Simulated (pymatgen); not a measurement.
# SrMn₂As₂: X-ray and neutron lines compared

SrMn₂As₂, trigonal, space group P3̄m1 (No. 164); a = 4.076 Å and c = 7.351 Å (computed by DFT). Both patterns were computed from this one structure by kinematic theory, for Cu Kα radiation (1.5418 Å) and neutrons of 1.909 Å (nuclear scattering alone). The axis d doesn’t depend on the wavelength, so lines of the same planes stand at the same place.

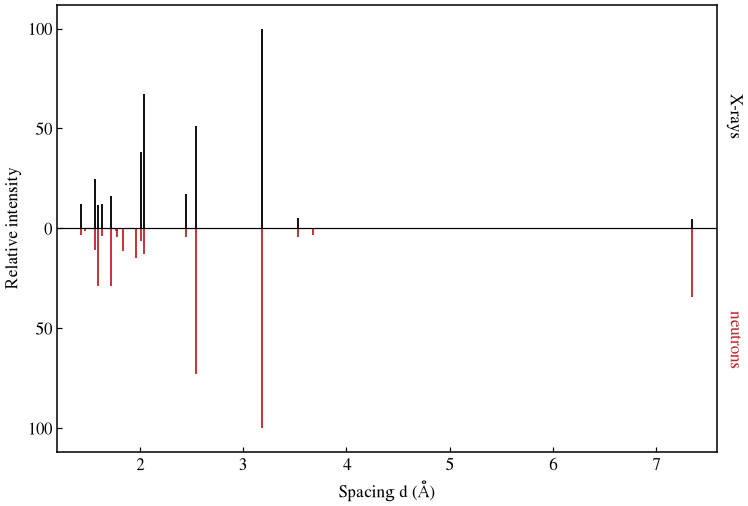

(011), at d = 3.182 Å, is the strongest line with both in the range shown. (001) goes from 5 % with X-rays to 34 % with neutrons. (110) goes from 67 % with X-rays to 13 % with neutrons. X-rays scatter from electrons, so Sr with 38 of them outweighs Mn with 25, and the atoms' scattering falls off towards small d. Neutrons scatter from nuclei, without such a fall-off, and with scattering lengths that have nothing to do with the number of electrons: 7.0 fm for Sr, 6.6 fm for As and −3.7 fm for Mn. The negative sign of Mn means a phase opposite to that of the other nuclei. The X-ray pattern was computed with the atoms at rest, the neutron pattern with B factors of 0.9 to 1.4 Å². Both patterns are scaled to their strongest line in the range shown; lines under about 2 % are missing.

Measured cost of the runs behind these results (pymatgen, SrMn2As2), all on 1 thread of Arm Neoverse V2, shared host:

| run | wall time |
| --- | --- |
| X-ray powder pattern | 1.2 s |
| neutron powder pattern | 1.2 s |
